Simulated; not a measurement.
# NaYS₂: electron bands

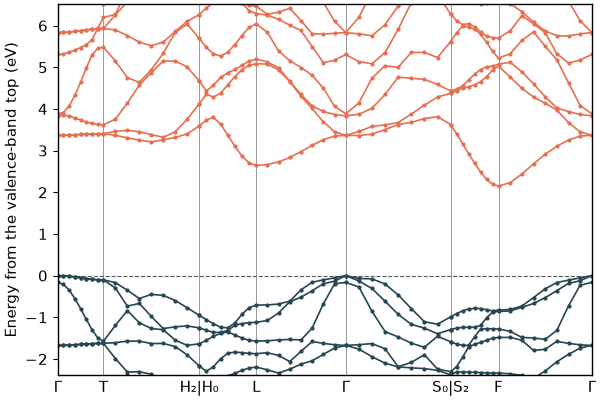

NaYS₂, trigonal, space group R3̄m (No. 166), a = 3.960 Å and c = 19.867 Å. The plot shows bands taken from an LDA calculation by the program (a plane-wave cutoff of 1197 eV and 9 × 9 × 9 k-points). Dots are the computed points. Zero is the top of the valence band.

Along this path the valence-band top lies at Γ and the conduction-band bottom at F. The gap between them is 2.15 eV and indirect; the smallest vertical gap is 2.98 eV, at F. Gaps from LDA tend to fall short of measured ones, often by a third or more.

What the underlying runs cost (LDA, NaYS2, 4 atoms, k-mesh 9×9×9, cutoff 1197.3 eV), all on 4 threads of Arm Neoverse V2, shared host:

| run | dense mesh | wall time |
| --- | --- | --- |
| relaxation of atoms | – | 27 s |
| SCF, dense-mesh levels and bands, from a saved state | 12×12×12 | 21 s |
